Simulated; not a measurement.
# Real and imaginary parts of ε for MgTe

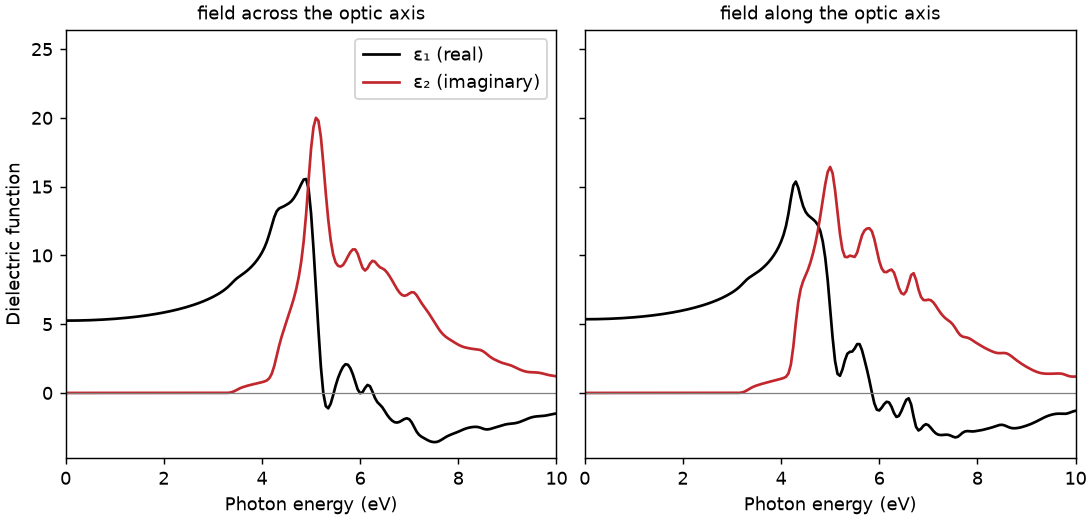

MgTe (space group P6₃mc, No. 186); a = 4.520 Å and c = 7.330 Å. The program computed the response with r²SCAN, for independent particles, on a mesh of 9 × 9 × 4 k-points, with Gaussian lines of 0.17 eV full width.

With the ions held still, the dielectric constant at zero frequency is 5.26 with the field across the optic axis; its root, 2.29, is the refractive index between the lattice vibrations and the gap. ε₂ is largest at 5.1 eV, where it reaches 20.0, with a further clear peak at 5.9 eV. ε₁ first turns negative at 5.2 eV. With the field along the optic axis, ε₁ starts from 5.36 (an index of 2.32). ε₂ is largest at 5.0 eV, where it reaches 16.4, with further clear peaks at 5.8 and 6.7 eV. ε₁ turns negative at 5.9 eV. The smallest vertical gap on the mesh is 3.27 eV.

Weak waves in the curves can still stem from the k-mesh. The attraction between electron and hole is left out; it would move strength to lower energies. Local fields are left out too. r²SCAN as a rule gives too small a gap, so direct absorption probably starts at a higher energy in the real crystal. Spin–orbit coupling, sizeable for Te, isn't included.

The run (SCF and optical response, r2SCAN, MgTe, 4 atoms, k-mesh 6×6×3, cutoff 500 eV, dense mesh 9×9×4) took 81 s on 4 threads of AMD EPYC 7R13 (Zen 3), shared host.
